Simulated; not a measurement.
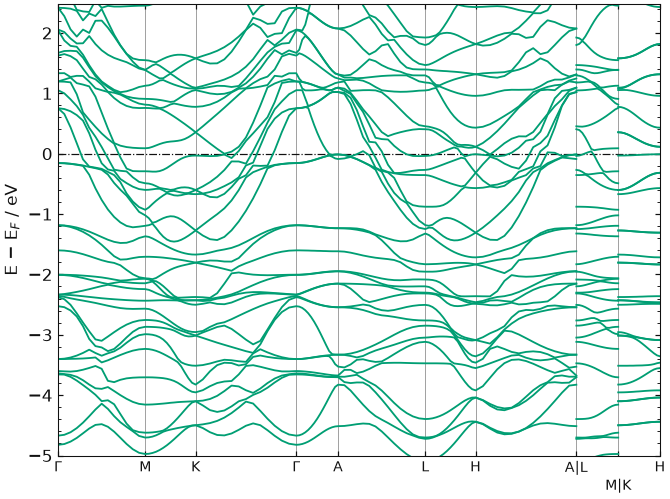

Band structure. Energies are counted from the Fermi level.

What lattice type does the k path imply?

Answer. A hexagonal (primitive) lattice: the path Γ–M–K–Γ–A–L–H–A|L–M|K–H runs through the special points of its Brillouin zone.

The material is SrMn₂As₂, space group P-3m1, 5 atoms in the cell; a = 4.076 Å, c = 7.351 Å (hexagonal axes).

Level of theory: PBE, built-in PAW, non-collinear spin, ferromagnetic start, spin-orbit coupling, 6×6×3 k mesh, 420 eV cutoff, Fermi-Dirac smearing of 0.05 eV.

Is there a gap at the Fermi level?

Answer. A metal: bands cross the Fermi level along this path.

Which levels at M lie nearest to the Fermi level?

Answer. At M the nearest levels lie 0.29 eV below and 0.09 eV above the Fermi level.

The magnetic state is the one that this start led to; another may lie lower. The run is magnetic, so time reversal doesn't pair the spinor levels. The k mesh is thin for a metal, so its Fermi level is uncertain. The cell is a database's computed one. Bands are joined in order of energy, so crossings between the computed points show as kinks or gaps.

Time and hardware: the PBE band structure with spin-orbit coupling behind this (5 atoms in its input) needed 2.8 min of wall time on 2 threads of Intel Xeon 6975P-C (Granite Rapids), with a peak memory of 1.4 GiB. The host was shared with other jobs. The program was a development build.
